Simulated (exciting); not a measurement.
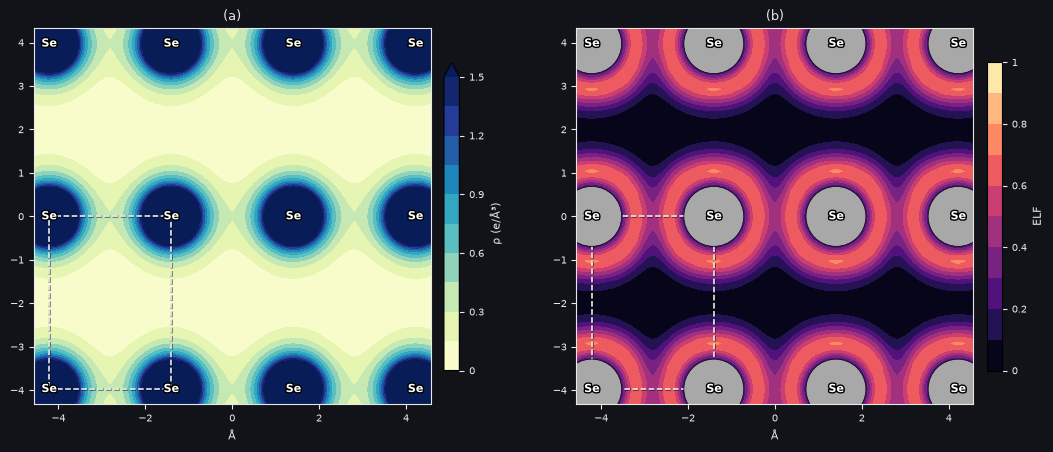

Figure 1: Se. (a) electron density; (b) electron localisation function on the (110) plane of the conventional cell. Grey discs cover the atomic cores in the ELF map.

Space group Pm-3m; a structure from a database of computed crystals, not necessarily the ambient phase.

Level of theory: Kohn-Sham DFT of a periodic cell, PBEsol, all-electron LAPW+lo, shipped species files in exciting.

```cif
data_structure
_symmetry_space_group_name_H-M 'P 1'
_symmetry_Int_Tables_number 1
_cell_length_a 2.8106
_cell_length_b 2.8106
_cell_length_c 2.8106
_cell_angle_alpha 90.000
_cell_angle_beta 90.000
_cell_angle_gamma 90.000
_cell_volume 22.20
loop_
_atom_site_label
_atom_site_type_symbol
_atom_site_fract_x
_atom_site_fract_y
_atom_site_fract_z
_atom_site_occupancy
Se1 Se 0.00000 0.00000 0.00000 1
```

Question: What do the fields say about this system?

Answer:
- The section cuts through Se sites.
- Se–Se (2.81 Å): the density is about 0.3 e/Å³ at the midpoint; the ELF peaks at about 0.65 in the valence shell of Se, 1.0 Å from its nucleus, and is about 0.45 at the midpoint.
- Between the atoms the lowest density in this plane is 0.03 e/Å³.

Cost: the PBEsol single point behind this needed 14 s (wall time) on one thread of Intel Xeon Platinum 8488C (Sapphire Rapids). The command was `OMP_NUM_THREADS=1 exciting_smp`. The host was shared with other jobs.
